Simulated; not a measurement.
# CeAg2Ge2: which magnetic order is lowest

A self-consistent run ends on one state, which hangs on the start. Several orders of CeAg2Ge2 are therefore started and their energies compared.

Program: an electronic-structure code. Level of theory: PBE with U = 6 eV on Ce f; plane-wave spin-polarised DFT, collinear, default PAW files, self-consistent single point. Results are calculated unless marked as measured.

**Measured values to reproduce.**

“Anisotropic magnetic properties of CeAg2Ge2 single crystal” (2006, arxiv:cond-mat/0611197) quotes from earlier work for CeAg2Ge2, tetragonal ThCr2Si2-type (polycrystal, earlier work, 1.5 K): moment (ordered moment per Ce along [100]) 1.85 μB [literature value from a polycrystalline sample, for which a higher ordering temperature …].

In doubt: a part-filled 4f shell, where there is one, can sit in one of many states, so energies may not be the lowest and differences between runs may mislead.

### 1. Starting point

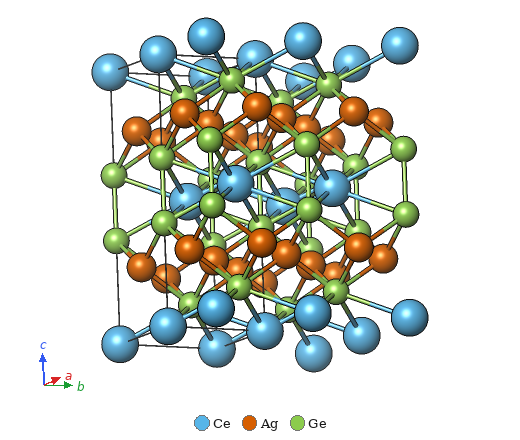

The starting structure, seen from a free direction (cerium blue, silver orange, germanium green). 2×2×1 cells are drawn. This picture shows the conventional cell, with its axes. Some periodic images of atoms are drawn too.

### 2. Run 1 (ferro +)

The first start has every moment pointing the same way.

File input.yaml:

```yaml
crystal:
  lattice:
    - [-2.15, 2.15, 5.49]
    - [2.15, -2.15, 5.49]
    - [2.15, 2.15, -5.49]
  atoms:
    - { symbol: Ce, position: [0.0, 0.0, 0.0], spin: 1.0 }
    - { symbol: Ag, position: [0.75, 0.25, 0.5] }
    - { symbol: Ag, position: [0.25, 0.75, 0.5] }
    - { symbol: Ge, position: [0.38, 0.38, 0.0] }
    - { symbol: Ge, position: [0.62, 0.62, 0.0] }
magnetization:
  spin_polarized: true
kpoints:
  mp_grid: { grid: [12, 12, 12] }
hamiltonian:
  xc: pbe
  hubbard: { sites: [{ species: Ce, l: f, u_eff: 6.0 }] }
scf:
  occupations: { method: fermi_dirac, width: 0.15 }
checkpoint:
  write: ground.run
  compress: false
  write_wavefunctions: false
  write_every: 100000
```

Command:

```sh
$ dft run input.yaml --threads 4 --pin off --max-ram 8192MiB --backend cpu --events-out ev --progress --plain --runs-dir out
```

Numbers of over 12 decimals in the logs are rounded to 6 here.

What it wrote:

```text
basis.fft_grid_basis auto: the FFT boxes are laid along the combinations [[1, 0, 1], [0, 1, 1], [0, 0, 1]] of the cell's own vectors, 4.300, 4.300 and 6.276 Å long. The dense box has 30×30×45 points. Along the cell's own vectors, as sized, it would have 45×45×45, 2.25 times as many. Of the 16 symmetry operations that the crystal satisfies within crystal.symmetry.tolerance (time reversal apart; of a slab, those that k [...]
Ce: projections on atomic orbitals take those of the free atom [Kr 4d10] 4f1 5s2 5p6 5d1 6s2, of charge +0.00 (hamiltonian.pseudopotentials.projection_atoms); the dataset's partial waves leave at most 1.4e-5 of an orbital's norm unspanned inside its sphere
Ag: projections on atomic orbitals take those of the free atom [Ar 3d10] 4s2 4p6 4d10 5s1, of charge +0.00 (hamiltonian.pseudopotentials.projection_atoms); the dataset's partial waves leave at most 1.2e-5 of an orbital's norm unspanned inside its sphere
Ge: projections on atomic orbitals take those of the free atom [Ar] 3d10 4s2 4p2, of charge +0.00 (hamiltonian.pseudopotentials.projection_atoms); the dataset's partial waves leave at most 1.2e-6 of an orbital's norm unspanned inside its sphere
band count auto-derived: 49 (N_el = 78.0; filled up to band 39; 48 by the electrons, moments and atoms)
Engine: dft, aarch64-unknown-linux-gnu
Pseudopotentials: kind: paw
Pseudopotential: Ce, paw, valence charge 12, recommended cutoff 420 eV (normal), Ce.paw
Pseudopotential: Ag, paw, valence charge 19, recommended cutoff 420 eV (normal), Ag.paw
Pseudopotential: Ge, paw, valence charge 14, recommended cutoff 420 eV (normal), Ge.paw
Functional definition: PBE
  parameter kappa = 0.804
  parameter beta = 0.066725
  exchange = pbe_x(kappa = kappa, mu = beta*pi^2/3)
  correlation = pbe_c(beta = beta)
Crystal: 5 atoms, lattice volume = 101.510 Å³
Basis set: ecut = 420 eV, 1995 PW (Γ), FFT grids on a1+a3, a2+a3, a3
Bands: 55, of which v1, the nominal top of the filled ones, is band 39 counted from 1 (38 counted from 0)
Symmetry: 16 space group operations
Space group: I4/mmm (ITA 139), of the structure as read, at distance tolerance 4.7e-5 Å
Magnetic group: BNS 139.531 (UNI 1191), of the structure as read, at distance tolerance 4.7e-5 Å
k-points: 163 of 1728
Non-local potential: Ce, projectors of the file, l = 0: 3, l = 1: 2, l = 2: 2, l = 3: 3
Non-local potential: Ag, projectors of the file, l = 0: 3, l = 1: 2, l = 2: 2, l = 3: 1
Non-local potential: Ge, projectors of the file, l = 0: 2, l = 1: 2, l = 2: 3, l = 3: 1
PAW form: soft (Blöchl's): semilocal exchange-correlation on the pseudo side does not see the compensation charge
PAW one-centre angular grid: Ce, 590 points (default); XC on 64 Gauss nodes
PAW one-centre angular grid: Ag, 590 points (default); XC on 64 Gauss nodes
PAW one-centre angular grid: Ge, 590 points (default); XC on 64 Gauss nodes
Initial density: superposition of atomic densities (chi_scale 0.1, normalization cell, long waves kept (reshape's long-wave potential 0.00 eV rms))
Initial wavefunctions: pseudopotential atomic-orbital guess
Functional: x = pbe(κ = 0.804, μ = 0.219515), c = pbe(β = 0.066725)
SCF iter   1: F=—  HF=-30351.627581 eV  |F-HF|=—  |Δ(HF+E_count)|=         —  Δρ=7.79e-2 (↑5.33e-2 ↓7.79e-2)  dr2=1.93e1  dr2_m=5.53e-1  M=1.042 μB ∫|m|=1.079 μB  β_m=0.30  ethr=3.10e-3  ⟨swp⟩=5.5  Hψ=58643  notcnv=0  defer=199
preconditioner: auto → Kerker (q_TF=auto, 2.611 Å⁻¹)  [metal: Δε(μ)=0.006 eV  Ē_g=15.134 eV  σ=0.150 eV  W_gap=0.01  n_scr=32 (ndim 8)  ℏωp=28.5 eV  f_vac=0.001  D(μ)=1.86/eV (n_scr^D=10)]
spin=Collinear: Kerker preconditioning applied to the charge; magnetization (m = ρ↑ − ρ↓) channel mixes plain (no charge-response kernel on spin).
SCF iter   2: F=—  HF=-30348.999239 eV  |F-HF|=—  |Δ(HF+E_count)|=    2.63e0  Δρ=4.77e-2 (↑2.48e-2 ↓4.77e-2)  dr2=4.66e0  dr2_m=2.84e-1  M=1.025 μB ∫|m|=1.064 μB  β_m=0.42  ethr=3.10e-3  ⟨swp⟩=2.5  Hψ=30954  notcnv=0
SCF iter   3: F=—  HF=-30348.136671 eV  |F-HF|=—  |Δ(HF+E_count)|=   8.63e-1  Δρ=1.94e-2 (↑9.93e-3 ↓1.94e-2)  dr2=7.16e-1  dr2_m=5.15e-2  M=1.016 μB ∫|m|=1.060 μB  β_m=0.60  ethr=3.10e-3  ⟨swp⟩=2.8  Hψ=33067  notcnv=0
SCF iter   4: F=—  HF=-30347.987294 eV  |F-HF|=—  |Δ(HF+E_count)|=   1.49e-1  Δρ=3.27e-3 (↑2.83e-3 ↓3.27e-3)  dr2=4.87e-2  dr2_m=4.84e-4  M=1.014 μB ∫|m|=1.059 μB  β_m=0.80  ethr=9.18e-4  ⟨swp⟩=2.2  Hψ=35080  notcnv=0
SCF iter   5: F=—  HF=-30347.981928 eV  |F-HF|=—  |Δ(HF+E_count)|=   5.37e-3  Δρ=1.09e-3 (↑1.09e-3 ↓1.04e-3)  dr2=1.24e-2  dr2_m=8.25e-6  M=1.021 μB ∫|m|=1.064 μB  β_m=0.72  ethr=6.25e-5  ⟨swp⟩=2.1  Hψ=34726  notcnv=0
SCF iter   6: F=—  HF=-30347.979380 eV  |F-HF|=—  |Δ(HF+E_count)|=   2.55e-3  Δρ=6.55e-4 (↑6.55e-4 ↓6.27e-4)  dr2=4.46e-3  dr2_m=5.29e-6  M=1.023 μB ∫|m|=1.067 μB  β_m=0.73  ethr=1.60e-5  ⟨swp⟩=2.0  Hψ=27433  notcnv=0
SCF iter   7: F=—  HF=-30347.978725 eV  |F-HF|=—  |Δ(HF+E_count)|=   6.55e-4  Δρ=2.63e-4 (↑2.61e-4 ↓2.63e-4)  dr2=3.64e-4  dr2_m=5.14e-7  M=1.026 μB ∫|m|=1.069 μB  β_m=0.84  ethr=5.72e-6  ⟨swp⟩=2.0  Hψ=28705  notcnv=0
SCF iter   8: F=—  HF=-30347.978660 eV  |F-HF|=—  |Δ(HF+E_count)|=   6.53e-5  Δρ=7.63e-5 (↑7.63e-5 ↓7.51e-5)  dr2=1.67e-5  dr2_m=1.62e-7  M=1.026 μB ∫|m|=1.069 μB  β_m=0.92  ethr=4.67e-7  ⟨swp⟩=2.0  Hψ=29465  notcnv=0
Symmetry: 8 space group operations
k-points: 280 of 1728
Initial density: handed on by an earlier stage of this run
SCF iter   1: F=—  HF=-30347.980256 eV  |F-HF|=—  |Δ(HF+E_count)|=         —  Δρ=1.33e-2 (↑1.33e-2 ↓5.70e-4)  dr2=3.52e-2  dr2_m=4.41e-2  M=1.033 μB ∫|m|=1.092 μB  ethr=1.28e-6  ⟨swp⟩=7.0  Hψ=155720  notcnv=0  defer=403
preconditioner: auto → Kerker (q_TF=auto, 2.611 Å⁻¹)  [metal: Δε(μ)=0.007 eV  Ē_g=15.597 eV  σ=0.150 eV  W_gap=0.01  n_scr=32 (ndim 8)  ℏωp=28.5 eV  f_vac=0.001  D(μ)=1.31/eV (n_scr^D=2)]
spin=Collinear: Kerker preconditioning applied to the charge; magnetization (m = ρ↑ − ρ↓) channel mixes plain (no charge-response kernel on spin).
SCF iter   2: F=—  HF=-30347.986140 eV  |F-HF|=—  |Δ(HF+E_count)|=   5.88e-3  Δρ=7.36e-4 (↑2.57e-4 ↓7.36e-4)  dr2=3.16e-4  dr2_m=1.53e-4  M=1.035 μB ∫|m|=1.105 μB  β_m=0.30  ethr=1.28e-6  ⟨swp⟩=3.1  Hψ=81736  notcnv=0
SCF iter   3: F=—  HF=-30347.986227 eV  |F-HF|=—  |Δ(HF+E_count)|=   8.75e-5  Δρ=5.50e-4 (↑1.82e-4 ↓5.50e-4)  dr2=1.80e-4  dr2_m=8.55e-5  M=1.035 μB ∫|m|=1.106 μB  β_m=0.65  ethr=4.06e-7  ⟨swp⟩=1.4  Hψ=31236  notcnv=0
SCF iter   4: F=—  HF=-30347.986357 eV  |F-HF|=—  |Δ(HF+E_count)|=   1.30e-4  Δρ=7.59e-5 (↑4.14e-5 ↓7.59e-5)  dr2=1.31e-5  dr2_m=1.21e-6  M=1.035 μB ∫|m|=1.109 μB  β_m=0.60  ethr=2.31e-7  ⟨swp⟩=2.0  Hψ=49936  notcnv=0
SCF iter   5: F=—  HF=-30347.986355 eV  |F-HF|=—  |Δ(HF+E_count)|=   1.40e-6  Δρ=2.42e-5 (↑1.99e-5 ↓2.42e-5)  dr2=2.29e-6  dr2_m=7.74e-8  M=1.035 μB ∫|m|=1.110 μB  β_m=0.80  ethr=1.68e-8  ⟨swp⟩=2.0  Hψ=50054  notcnv=0
SCF iter   6: F=—  HF=-30347.986356 eV  |F-HF|=—  |Δ(HF+E_count)|=   6.44e-7  Δρ=8.63e-6 (↑8.63e-6 ↓7.60e-6)  dr2=2.59e-7  dr2_m=1.37e-8  M=1.035 μB ∫|m|=1.110 μB  β_m=0.86  ethr=2.94e-9  ⟨swp⟩=2.0  Hψ=47022  notcnv=0
SCF iter   7: F=—  HF=-30347.986356 eV  |F-HF|=—  |Δ(HF+E_count)|=   1.75e-7  Δρ=5.37e-6 (↑5.37e-6 ↓3.39e-6)  dr2=4.92e-8  dr2_m=6.75e-9  M=1.035 μB ∫|m|=1.110 μB  β_m=0.93  ethr=1.28e-10  ⟨swp⟩=4.4  Hψ=98370  notcnv=0
iter 8 did not close the SCF: its close was put off for a magnetic moment that had not settled (scf_convergence_deferred on its scf_iter line)
SCF iter   8: F=-30347.986356 eV  HF=-30347.986356 eV  |F-HF|=3.13e-8  |Δ(HF+E_count)|=   1.91e-7  Δρ=3.80e-6 (↑3.80e-6 ↓1.98e-6)  dr2=1.45e-8  dr2_m=3.47e-9  M=1.035 μB ∫|m|=1.110 μB  β_m=0.97  ethr=6.31e-11  ⟨swp⟩=3.9  Hψ=80743  notcnv=0
SCF iter   9: F=-30347.986357 eV  HF=-30347.986357 eV  |F-HF|=1.53e-8  |Δ(HF+E_count)|=   1.51e-7  Δρ=2.46e-6 (↑2.46e-6 ↓8.60e-7)  dr2=6.14e-9  dr2_m=1.51e-9  M=1.035 μB ∫|m|=1.110 μB  ethr=1.86e-11  ⟨swp⟩=1.7  Hψ=85790  notcnv=0
SCF 1 converged in 9 iterations: F = -30347.986357 eV  dr2 = 6.14e-9
  greatest PAW one-centre occupation: 1.001 electrons in one spin orbital (limit 2), on the Ag atom at site 2 (counted from 0), in its partial waves of l = 0
SCF converged after 17 iterations (8 of them in the search for the orbital order of the open f shells)
Magnetization: 1.0354 μB (39.5177 up, 38.4823 down)
Absolute magnetization: 1.0934 μB (∫|ρ↑−ρ↓|, with the PAW one-centre terms)
Spin contamination: 0.0820 ħ² per cell (⟨S²⟩ above its minimum at these occupations)
Per-site moments (μB) at R_I (Å): [(1.010543, 1.366930), (-0.00178247, 1.064535), (-0.00178247, 1.064535), (-0.00523024, 1.064535), (-0.00523024, 1.064535)]
Free energy (F): -30347.986357 eV
Harris-Foulkes:  -30347.986357 eV  (|F-HF|=1.53e-8)
Internal energy: -30347.887689 eV  (E = F + TS)
E sigma→0 (E₀):  -30347.937023 eV
Entropy (-TS):   -0.098668 eV (-19.734 meV/atom)
Fermi energy:    14.467634 eV
--- Per-component energies (eV) ---
  E_band       = -752.201029
  E_kinetic    = 1646.412984
  E_local      = -10823.715422  (includes V_loc(G=0)·N_el)
  E_nonlocal   = 955.055952
  E_hartree    = 4865.584744
  E_xc         = -745.609571
  E_vxc        = -849.031027  (∫ρ·V_xc dr)
  E_hubbard    = 0.175387  (on-site DFT+U / exact-exchange correction)
  E_vhub       = -2.807585  (the Hubbard potential's part of the band-sum identity)
  E_paw        = -17320.714906  (= ΣΔE_a)
  E_vpaw       = -1409.288394  (= ΣTr[D̂ρ^β])
  E_aug_tail   = 0.001313  (compensation charges beyond the density's cutoff)
  E_ewald      = -8925.078171
  E_smearing   = -0.098668  (= −TS)
  E_closure    = 0.000000  (closes the sum)
  Σ components = -30347.986357   (vs F -30347.986357, Δ=0.00e0)
--- Band table (eV; the first three rows and the last of 560) ---
  k-point 0 ↑: bands = [... 35 lower, 11.0982, 12.7804, 12.7899, 13.7247, 15.2798, 15.3161, 16.8362, 16.9809, ... 12 higher]
  k-point 1 ↑: bands = [... 35 lower, 11.0914, 12.6130, 12.8807, 13.5648, 14.4810, 15.6383, 17.0271, 17.2233, ... 12 higher]
  k-point 2 ↑: bands = [... 35 lower, 11.0724, 12.3254, 13.0241, 13.2883, 13.5827, 16.3298, 16.9276, 17.0898, ... 12 higher]
  k-point 279 ↓: bands = [... 35 lower, 13.0528, 13.6763, 14.1949, 15.2956, 16.0093, 16.1217, 16.6242, 16.8230, ... 12 higher]
Occupation matrices written to <dir>
```

Run time: 1.8 min. Hardware: 4 threads of Arm Neoverse V2, shared host; peak memory 2.4 GiB; 6.9 min of CPU time.

Site moment by atom:

```
atom  site moment (μB)
 Ce1              1.01
 Ag2              0.00
 Ag3              0.00
 Ge4             -0.01
 Ge5             -0.01
```

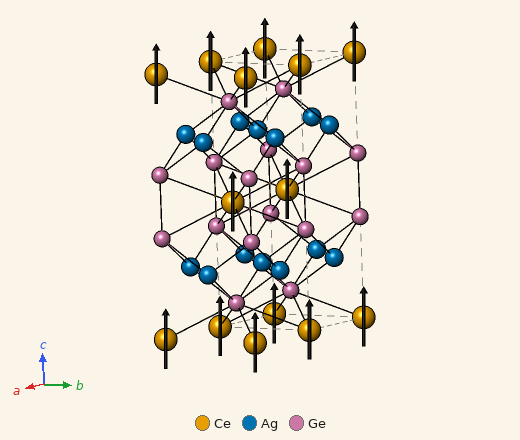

Site moment as arrows, the longest 1.01 μB. Up and down stand for the sign. Arrows give size and sign along the axis of quantisation, drawn up and down the page. 2×1×1 conventional cells are drawn. Some periodic images of atoms are drawn too.

The run ends ferromagnetic, with moments up to 1.01 μB.

### 3. Start 2: antiferro q=(0,1/2,0) +−

Wavevectors q are in fractions of the reciprocal vectors of the first cell as typed.

Opposed moments come next; the k mesh has the same density, so that energies compare.

To compare like with like, the orbital state of the lowest run so far is carried over.

The cell is doubled to 10 atoms to hold this order.

File input.yaml:

```yaml
crystal:
  lattice:
    - [-2.15, 2.15, 5.49]
    - [4.3, -4.3, 10.98]
    - [2.15, 2.15, -5.49]
  atoms:
    - { symbol: Ce, position: [0.0, 0.0, 0.0], spin: 1.0 }
    - { symbol: Ce, position: [0.0, 0.5, 0.0], spin: -1.0 }
    - { symbol: Ag, position: [0.75, 0.125, 0.5] }
    - { symbol: Ag, position: [0.75, 0.625, 0.5] }
    - { symbol: Ag, position: [0.25, 0.375, 0.5] }
    - { symbol: Ag, position: [0.25, 0.875, 0.5] }
    - { symbol: Ge, position: [0.38, 0.19, 0.0] }
    - { symbol: Ge, position: [0.38, 0.69, 0.0] }
    - { symbol: Ge, position: [0.62, 0.31, 0.0] }
    - { symbol: Ge, position: [0.62, 0.81, 0.0] }
magnetization:
  spin_polarized: true
kpoints:
  mp_grid: { grid: [12, 6, 12] }
hamiltonian:
  xc: pbe
  hubbard:
    occupation_matrices:
      a0_more:
        matrix:
          - [0.0035, 0.0, 0.0, 0.0, -0.0002, 0.0, 0.0]
          - [0.0, 0.3212, -0.3171, 0.0, 0.0, -0.2378, -0.2388]
          - [0.0, -0.3171, 0.3212, 0.0, 0.0, 0.2388, 0.2378]
          - [0.0, 0.0, 0.0, 0.0052, 0.0, 0.0, 0.0]
          - [-0.0002, 0.0, 0.0, 0.0, 0.0066, 0.0, 0.0]
          - [0.0, -0.2378, 0.2388, 0.0, 0.0, 0.1838, 0.1801]
          - [0.0, -0.2388, 0.2378, 0.0, 0.0, 0.1801, 0.1838]
      a0_less:
        matrix:
          - [0.0032, 0.0, 0.0, 0.0, 0.0, 0.0, 0.0]
          - [0.0, 0.0036, 0.0001, 0.0, 0.0, 0.0011, 0.0001]
          - [0.0, 0.0001, 0.0036, 0.0, 0.0, -0.0001, -0.0011]
          - [0.0, 0.0, 0.0, 0.0048, 0.0, 0.0, 0.0]
          - [0.0, 0.0, 0.0, 0.0, 0.0057, 0.0, 0.0]
          - [0.0, 0.0011, -0.0001, 0.0, 0.0, 0.0033, 0.0]
          - [0.0, 0.0001, -0.0011, 0.0, 0.0, 0.0, 0.0033]
    sites:
      - { site: 0, l: f, u_eff: 6.0, starting_ns: [{ spin: up, occupation_matrix: a0_more }, { spin: down, occupation_matrix: a0_less }] }
      - { site: 1, l: f, u_eff: 6.0, starting_ns: [{ spin: up, occupation_matrix: a0_less }, { spin: down, occupation_matrix: a0_more }] }
scf:
  occupations: { method: fermi_dirac, width: 0.15 }
  lower_state_search: "off"
checkpoint:
  write: ground.run
  compress: false
  write_wavefunctions: false
  write_every: 100000
```

What it wrote:

```text
Warning: crystal.symmetry: narrowed to the stabiliser of the occupation matrices — unitary ops 4 → 2, anti-unitary 4 → 2; lowered by the specified shells (site 0, l: f), (site 1, l: f); largest admitted image defect 1.1e-16, smallest excluded 6.3e-1 — at a splitting's scale: the group the occupation matrices' own texture admits
Error: checkpoint.write: ground.run already holds an earlier run's record — point checkpoint.write elsewhere, resume that run or, if it is complete, take its recorded result, or move the directory away; unasked, a fresh run replaces only a completed run, and never one that it reads
`dft run` on that run's directory resumes the run, reports it if it is complete, or says why it cannot. `--resume` on an input does so where the record shows the same inputs, and else moves that run aside where it may
```

It took 0.65 s on 4 threads; peak memory 0.29 GiB.

The input was rejected at the start.

The program's message: “Error: checkpoint.write: ground.run already holds an earlier run's record — point checkpoint.write elsewhere, resume that run or, if it is complete, take its recorded result, or move the directory awa …”

The program's reason: checkpoint.write: ground.run already holds an earlier run's record — point checkpoint.write elsewhere, resume that run or, if it is complete, take its recorded result, or move the directory away.

### 4. Start 3: antiferro q=(0,0,1/2) +−

A self-consistent run from these starting moments shows which magnetic state they lead to.

To compare like with like, the orbital state of the lowest run so far is carried over.

The cell is doubled to 10 atoms to hold this order.

input.yaml, the sections that differ from step 3:

```yaml
crystal:
  lattice:
    - [-2.15, 2.15, 5.49]
    - [2.15, -2.15, 5.49]
    - [4.3, 4.3, -10.98]
  atoms:
    - { symbol: Ce, position: [0.0, 0.0, 0.0], spin: 1.0 }
    - { symbol: Ce, position: [0.0, 0.0, 0.5], spin: -1.0 }
    - { symbol: Ag, position: [0.75, 0.25, 0.25] }
    - { symbol: Ag, position: [0.75, 0.25, 0.75] }
    - { symbol: Ag, position: [0.25, 0.75, 0.25] }
    - { symbol: Ag, position: [0.25, 0.75, 0.75] }
    - { symbol: Ge, position: [0.38, 0.38, 0.0] }
    - { symbol: Ge, position: [0.38, 0.38, 0.5] }
    - { symbol: Ge, position: [0.62, 0.62, 0.0] }
    - { symbol: Ge, position: [0.62, 0.62, 0.5] }
kpoints:
  mp_grid: { grid: [12, 12, 6] }
# magnetization, hamiltonian, scf, checkpoint: as in step 3
```

What it wrote:

```text
[...]
band count auto-derived: 97, from the close of a first SCF at 95 (N_el = 156.0; filled up to band 78; 95 by the electrons, moments and atoms)
[...]
Crystal: 10 atoms, lattice volume = 203.020 Å³
Basis set: ecut = 420 eV, 3969 PW (Γ)
Bands: 95, of which v1, the nominal top of the filled ones, is band 78 counted from 1 (77 counted from 0)
Symmetry: 8 space group operations
[...]
k-point 1 ↑: bands = [... 74 lower, 12.6323, 12.6385, 12.8820, 13.6408, 14.5071, 15.6533, 15.9114, 16.8481, ... 15 higher]
  k-point 2 ↑: bands = [... 74 lower, 12.8325, 13.0321, 13.1215, 13.3436, 13.6181, 16.3714, 16.4803, 16.7394, ... 15 higher]
  k-point 153 ↓: bands = [... 74 lower, 13.4162, 13.8033, 13.8909, 14.0344, 14.0442, 15.5834, 15.6777, 15.6792, ... 15 higher]
Occupation matrices written to <dir>
[key lines of the parts left out:]
SCF converged after 16 iterations (14 of them on 95 bands)
Magnetization: 0.0000 μB (78.0000 up, 78.0000 down)
Free energy (F): -60695.972875 eV
Fermi energy:    14.467057 eV
```

It took 1.9 min on 4 threads; peak memory 4.3 GiB.

Site moment by atom:

```
atom  site moment (μB)
 Ce1              1.01
 Ce2             -1.01
 Ag3              0.00
 Ag4              0.00
 Ag5              0.00
 Ag6              0.00
 Ge7              0.00
 Ge8              0.00
 Ge9              0.00
Ge10              0.00
```

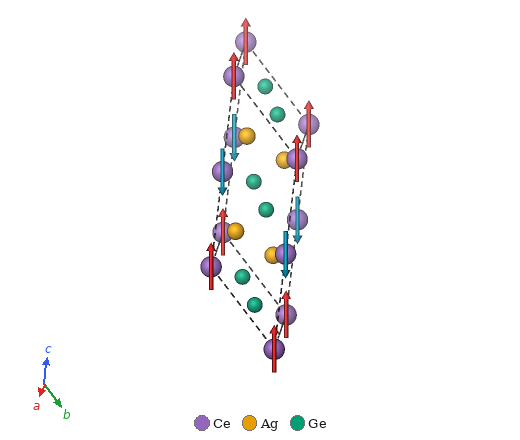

Site moment as arrows, the longest 1.01 μB. Up and down stand for the sign. Arrows give size and sign along the axis of quantisation, drawn up and down the page. The two directions have two colours. Some periodic images of atoms are drawn too.

The run ends antiferromagnetic, with moments up to 1.01 μB.

[end of part 1 of 2]

[Logs and program files are shortened in this print: banners, set-up blocks, solver, clock and traceback lines can be left out without a mark of their own.]

[Logs are printed without paths, hosts, clocks, repeated set-up lines and the standing remarks that a program may print on its own settings, such as how far it seeks lower states.]

[Hosts, paths, dates, database ids (printed as entryN), source tags and the programs' standing remarks are cut or masked in the printed files.]

[Where a cell is said to come from a database of computed structures, the database is the Materials Project.]
